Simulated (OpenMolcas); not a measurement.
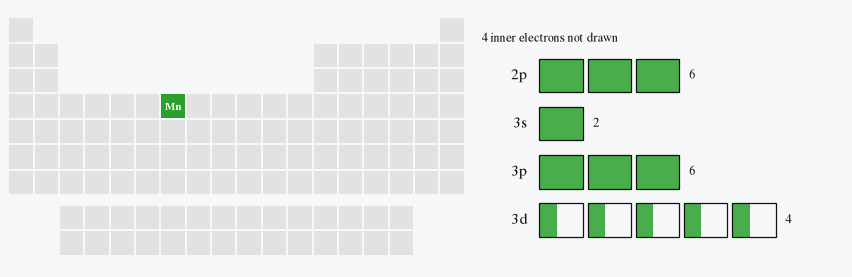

Fig. 1: Left, the place of manganese in the periodic table; right, the outer shells of the leading configuration of the lowest level: a box for each of the 2l + 1 orbitals, shaded by the share of the shell that is filled, with the electron count at the right.

## Multiconfigurational calculation for Mn³⁺ (part 1 of 2)

- system: Mn³⁺, among 4 point charges of −2.5 e at 2.08 Å, tetrahedron (Td), whose field is part of the energies.
- method: state-averaged CASSCF, active space 4 electrons in the shell 3d, basis ANO-RCC-VDZP, DKH2 scalar Hamiltonian, spin-orbit coupling by RASSI with atomic mean-field integrals (OpenMolcas)

## Key numbers

- outcome: converged
- energy of the lowest spin-free term: −1163.04232 hartree
- energy of the lowest spin-orbit level: −1163.04392 hartree
- largest spread among components of a term: 0.0 cm⁻¹
- hardware: 1 thread of Arm Neoverse V1, 24 GiB of memory available, shared host
- wall time: 24 s

## Remarks

Without dynamic correlation the splittings between terms come out too large, often by 20 to 50 %. To bear in mind: point charges lack covalency, field too small at true ligand charges.

## Input file
```
&GATEWAY
Coord
1

Mn 0.0 0.0 0.0
Basis=ANO-RCC-VDZP
Group=NoSym
NoMove
AngMom=0.0 0.0 0.0
AMFI
XField
4 Angstrom 0
1.200889 1.200889 1.200889 -2.500000
1.200889 -1.200889 -1.200889 -2.500000
-1.200889 1.200889 -1.200889 -2.500000
-1.200889 -1.200889 1.200889 -2.500000
&SEWARD
&RASSCF
FileOrb=start.orb
Symmetry=1
Spin=5
nActEl=4 0 0
Inactive=9
Ras2=5
CIRoot=5 5 1
SDav=5
CIMx=300
Iter=120 100
PrWF=0.3
OrbListing=Nothing
MaxOrb=0
>>> COPY $Project.JobIph JOB001
&RASSCF
FileOrb=start.orb
Symmetry=1
Spin=3
nActEl=4 0 0
Inactive=9
Ras2=5
CIRoot=45 45 1
SDav=45
CIMx=300
Iter=120 100
PrWF=0.3
OrbListing=Nothing
MaxOrb=0
>>> COPY $Project.JobIph JOB002
&RASSCF
FileOrb=start.orb
Symmetry=1
Spin=1
nActEl=4 0 0
Inactive=9
Ras2=5
CIRoot=50 50 1
SDav=50
CIMx=300
Iter=120 100
PrWF=0.3
OrbListing=Nothing
MaxOrb=0
>>> COPY $Project.JobIph JOB003
&RASSI
NrOfJobIphs=3 5 45 50
1 2 3 4 5
1 2 3 4 5 6 7 8 9 10 11 12 13 14 15 16 17 18 19 20 21 22 23 24 25 26 27
28 29 30 31 32 33 34 35 36 37 38 39 40 41 42 43 44 45
1 2 3 4 5 6 7 8 9 10 11 12 13 14 15 16 17 18 19 20 21 22 23 24 25 26 27
28 29 30 31 32 33 34 35 36 37 38 39 40 41 42 43 44 45 46 47 48 49 50
IphNames
JOB001
JOB002
JOB003
EJob
SpinOrbit
DIPRint=1.0
SOCoupling=1000.0
Subsets=2
Property=9
'ANGMOM' 1 'ANGMOM' 2 'ANGMOM' 3 'MLTPL  1' 1 'MLTPL  1' 2 'MLTPL  1' 3
'AMFI' 1 'AMFI' 2 'AMFI' 3
SOProperty=3
'ANGMOM' 1 'ANGMOM' 2 'ANGMOM' 3
```

The file start.orb holds starting orbitals from an earlier step. A driver script formed the levels outside the program, from RASSI's spin-orbit matrix and the active-space energies, averaged over the components of each term or state.

Run as:
```bash
OMP_NUM_THREADS=1 MOLCAS_MEM=1689 MOLCAS_PROJECT=a pymolcas a.inp > a.log  # once for each step of the input, in one work folder
```

## Log (extracts)
```
--- SEWARD ---
Basis set label: MN.ANO-RCC...5S4P2D1F.

      Electronic valence basis set:
      ------------------
      Associated Effective Charge  25.000000 au
      Associated Actual Charge     25.000000 au
      Nuclear Model: Point charge

      Shell  nPrim  nBasis  Cartesian Spherical Contaminant
         s      21       5        X
         p      15       4        X
         d      10       2                 X
         f       6       1                 X
                  Relativistic Douglas-Kroll-Hess integrals:
                    - DKH order of Hamiltonian: 2
                    - DKH order of Properties : 0
                  Atomic mean-field integrals
--- RASSCF ---
Wave function specifications:
      -----------------------------

      Number of closed shell electrons          18
      Number of electrons in active shells       4
      Max number of holes in RAS1 space          0
      Max nr of electrons in RAS3 space          0
      Number of inactive orbitals                9
      Number of active orbitals                  5
      Number of secondary orbitals              20
      Spin quantum number                      2.0
      State symmetry                             1
Orbital specifications:
      -----------------------

      Symmetry species                           1
                                                 a
      Frozen orbitals                            0
      Inactive orbitals                          9
      Active orbitals                            5
      RAS1 orbitals                              0
      RAS2 orbitals                              5
      RAS3 orbitals                              0
      Secondary orbitals                        20
      Deleted orbitals                           0
      Number of basis functions                 34
      Number of CSFs                             5
      Number of root(s) required                 5
      Iter CI   SX   CI       RASSCF       Energy    max ROT     max BLB   max BLB  Level Ln srch  Step   QN
          iter iter root      energy       change     param      element    value   shift minimum  type update
 Nr of preliminary CI iterations:   1
      Total energies have been shifted. Add                -1000.00 au
        1   1    7    0  -162.85656180    0.00E+00  -1.74E-01*   8  21 1 -3.32E-01*  0.00   0.00    SX    NO
        2   1    7    0  -163.01234903   -1.56E-01* -6.11E-02    9  22 1  2.29E-01*  0.24   0.00    SX    NO
        3   1    7    0  -163.03449350   -2.21E-02* -3.28E-02    8  21 1 -7.75E-02*  0.10   0.00    SX    NO
        4   1    7    0  -163.03818666   -3.69E-03*  1.69E-02    9  22 1  4.46E-02*  0.16   0.00    SX    NO
        5   1    6    0  -163.03932292   -1.14E-03*  5.67E-03    8  21 1 -2.27E-02*  0.13   0.66    QN   YES
        6   1    5    0  -163.03972951   -4.07E-04*  9.65E-05    7  20 1 -4.19E-04*  0.14   1.02    QN   YES
        7   1    4    0  -163.03972966   -1.47E-07* -1.63E-05    8  13 1  4.65E-05   0.14   1.04    QN   YES
        8   1    4    0  -163.03972966   -3.42E-09   5.94E-06    7  11 1  1.25E-05   0.14   1.23    QN   YES
      Convergence after  8 iterations
        9   1    4    0  -163.03972967   -2.73E-10   5.94E-06    9  22 1  1.11E-06   0.14   1.23    QN   YES
      Natural orbitals and occupation numbers for root  1
      sym 1:   1.000000   1.000000   1.000000  -0.000000   1.000000
      Natural orbitals and occupation numbers for root  2
      sym 1:   1.000000   0.000000   1.000000   1.000000   1.000000
      Natural orbitals and occupation numbers for root  3
      sym 1:   0.000000   1.000000   1.000000   1.000000   1.000000
::    RASSCF root number  1 Total energy:  -1163.04231586
::    RASSCF root number  2 Total energy:  -1163.04231586
::    RASSCF root number  3 Total energy:  -1163.04231586
::    RASSCF root number  4 Total energy:  -1163.03585037
::    RASSCF root number  5 Total energy:  -1163.03585037
--- RASSCF ---
Wave function specifications:
      -----------------------------

      Number of closed shell electrons          18
      Number of electrons in active shells       4
      Max number of holes in RAS1 space          0
      Max nr of electrons in RAS3 space          0
      Number of inactive orbitals                9
      Number of active orbitals                  5
      Number of secondary orbitals              20
      Spin quantum number                      1.0
      State symmetry                             1
Orbital specifications:
      -----------------------

      Symmetry species                           1
                                                 a
      Frozen orbitals                            0
      Inactive orbitals                          9
      Active orbitals                            5
      RAS1 orbitals                              0
      RAS2 orbitals                              5
      RAS3 orbitals                              0
      Secondary orbitals                        20
      Deleted orbitals                           0
      Number of basis functions                 34
      Number of CSFs                            45
      Number of root(s) required                45
      Iter CI   SX   CI       RASSCF       Energy    max ROT     max BLB   max BLB  Level Ln srch  Step   QN
          iter iter root      energy       change     param      element    value   shift minimum  type update
 Nr of preliminary CI iterations:   1
      Total energies have been shifted. Add                -1000.00 au
        1   1    6    0  -162.87608582    0.00E+00   1.72E-02   14  27 1 -1.80E-02*  0.14   0.00    SX    NO
        2   1    6    0  -162.87718471   -1.10E-03*  5.33E-03    9  20 1 -2.05E-02*  0.11   0.00    SX    NO
        3   1    6    0  -162.87733952   -1.55E-04*  3.57E-03    9  20 1  7.88E-03*  0.13   0.00    SX    NO
        4   1    6    0  -162.87738166   -4.21E-05*  1.82E-03    9  20 1 -4.79E-03*  0.12   0.00    SX    NO
        5   1    6    0  -162.87739373   -1.21E-05* -6.51E-04    9  20 1  2.51E-03*  0.12   0.65    QN   YES
        6   1    4    0  -162.87739879   -5.06E-06*  5.26E-06   14  27 1 -7.15E-06   0.12   1.00    QN   YES
        7   1    3    0  -162.87739879   -2.46E-10   5.10E-07    9  20 1 -1.78E-06   0.12   1.11    QN   YES
      Convergence after  7 iterations
        8   1    3    0  -162.87739879   -4.55E-12   5.10E-07    8  10 1 -1.62E-07   0.12   1.11    QN   YES
      Natural orbitals and occupation numbers for root  1
      sym 1:   0.404917   0.711986   1.002964   0.384587   1.495546
      Natural orbitals and occupation numbers for root  2
      sym 1:   0.396896   0.385199   1.509341   0.720351   0.988212
      Natural orbitals and occupation numbers for root  3
      sym 1:   1.016995   0.384489   1.482395   0.412275   0.703846
::    RASSCF root number  1 Total energy:  -1162.93854395
::    RASSCF root number  2 Total energy:  -1162.93854395
::    RASSCF root number  3 Total energy:  -1162.93854395
::    RASSCF root number  4 Total energy:  -1162.93614450
::    RASSCF root number  5 Total energy:  -1162.93614450
::    RASSCF root number  6 Total energy:  -1162.93614450
::    RASSCF root number  7 Total energy:  -1162.93227191
::    RASSCF root number  8 Total energy:  -1162.93227191
::    RASSCF root number  9 Total energy:  -1162.93227191
::    RASSCF root number 10 Total energy:  -1162.93110717
::    RASSCF root number 11 Total energy:  -1162.93110717
::    RASSCF root number 12 Total energy:  -1162.92247059
::    RASSCF root number 13 Total energy:  -1162.92247059
::    RASSCF root number 14 Total energy:  -1162.92247059
::    RASSCF root number 15 Total energy:  -1162.91786275
::    RASSCF root number 16 Total energy:  -1162.91786275
::    RASSCF root number 17 Total energy:  -1162.91786275
::    RASSCF root number 18 Total energy:  -1162.91627166
::    RASSCF root number 19 Total energy:  -1162.91627166
::    RASSCF root number 20 Total energy:  -1162.91627166
::    RASSCF root number 21 Total energy:  -1162.91484697
::    RASSCF root number 22 Total energy:  -1162.90906258
::    RASSCF root number 23 Total energy:  -1162.90906258
::    RASSCF root number 24 Total energy:  -1162.90906258
::    RASSCF root number 25 Total energy:  -1162.90541017
::    RASSCF root number 26 Total energy:  -1162.90541017
::    RASSCF root number 27 Total energy:  -1162.90239248
::    RASSCF root number 28 Total energy:  -1162.90239248
::    RASSCF root number 29 Total energy:  -1162.90239248
::    RASSCF root number 30 Total energy:  -1162.90150771
--- RASSCF ---
Wave function specifications:
      -----------------------------

      Number of closed shell electrons          18
      Number of electrons in active shells       4
      Max number of holes in RAS1 space          0
      Max nr of electrons in RAS3 space          0
      Number of inactive orbitals                9
      Number of active orbitals                  5
      Number of secondary orbitals              20
      Spin quantum number                      0.0
      State symmetry                             1
Orbital specifications:
      -----------------------

      Symmetry species                           1
                                                 a
      Frozen orbitals                            0
      Inactive orbitals                          9
      Active orbitals                            5
      RAS1 orbitals                              0
      RAS2 orbitals                              5
      RAS3 orbitals                              0
      Secondary orbitals                        20
      Deleted orbitals                           0
      Number of basis functions                 34
      Number of CSFs                            50
      Number of root(s) required                50
      Iter CI   SX   CI       RASSCF       Energy    max ROT     max BLB   max BLB  Level Ln srch  Step   QN
          iter iter root      energy       change     param      element    value   shift minimum  type update
 Nr of preliminary CI iterations:   1
      Total energies have been shifted. Add                -1000.00 au
        1   1    6    0  -162.79689319    0.00E+00  -6.67E-03   10  23 1 -7.12E-03*  0.12   0.00    SX    NO
        2   1    6    0  -162.79716805   -2.75E-04*  2.13E-03    9  20 1 -1.05E-02*  0.11   0.00    SX    NO
        3   1    6    0  -162.79720890   -4.09E-05* -1.42E-03    9  20 1  4.17E-03*  0.11   0.00    SX    NO
        4   1    6    0  -162.79722035   -1.14E-05* -7.41E-04    9  20 1 -2.56E-03*  0.11   0.00    SX    NO
        5   1    5    0  -162.79722376   -3.41E-06* -2.68E-04    9  20 1  1.37E-03*  0.11   0.64    QN   YES
        6   1    4    0  -162.79722526   -1.49E-06*  1.49E-06    9  17 1  2.41E-06   0.11   1.00    QN   YES
        7   1    2    0  -162.79722526   -3.25E-11   1.65E-07    9  20 1 -8.44E-07   0.11   2.50    QN   YES
      Convergence after  7 iterations
        8   1    2    0  -162.79722526   -4.55E-13   1.65E-07    6  29 1 -2.86E-08   0.11   2.50    QN   YES
      Natural orbitals and occupation numbers for root  1
      sym 1:   0.177054   0.177054   1.734418   0.177054   1.734418
      Natural orbitals and occupation numbers for root  2
      sym 1:   0.986016   0.129247   1.742118   0.138682   1.003936
      Natural orbitals and occupation numbers for root  3
      sym 1:   0.128178   0.836545   1.148921   0.288280   1.598076
::    RASSCF root number  1 Total energy:  -1162.89099521
::    RASSCF root number  2 Total energy:  -1162.88734749
::    RASSCF root number  3 Total energy:  -1162.88734749
::    RASSCF root number  4 Total energy:  -1162.88734749
::    RASSCF root number  5 Total energy:  -1162.88383266
::    RASSCF root number  6 Total energy:  -1162.88383266
::    RASSCF root number  7 Total energy:  -1162.88383266
::    RASSCF root number  8 Total energy:  -1162.87857663
::    RASSCF root number  9 Total energy:  -1162.87857663
::    RASSCF root number 10 Total energy:  -1162.87815904
::    RASSCF root number 11 Total energy:  -1162.87741891
::    RASSCF root number 12 Total energy:  -1162.87741891
::    RASSCF root number 13 Total energy:  -1162.87741891
::    RASSCF root number 14 Total energy:  -1162.87515373
::    RASSCF root number 15 Total energy:  -1162.87312360
::    RASSCF root number 16 Total energy:  -1162.87312360
::    RASSCF root number 17 Total energy:  -1162.87312360
::    RASSCF root number 18 Total energy:  -1162.87108740
::    RASSCF root number 19 Total energy:  -1162.87108740
::    RASSCF root number 20 Total energy:  -1162.86594998
::    RASSCF root number 21 Total energy:  -1162.86594998
::    RASSCF root number 22 Total energy:  -1162.86594998
::    RASSCF root number 23 Total energy:  -1162.84355216
::    RASSCF root number 24 Total energy:  -1162.83427355
::    RASSCF root number 25 Total energy:  -1162.83427355
::    RASSCF root number 26 Total energy:  -1162.83427355
::    RASSCF root number 27 Total energy:  -1162.82661232
::    RASSCF root number 28 Total energy:  -1162.82661232
::    RASSCF root number 29 Total energy:  -1162.79990946
::    RASSCF root number 30 Total energy:  -1162.79844385
```

(Continued in part 2.)
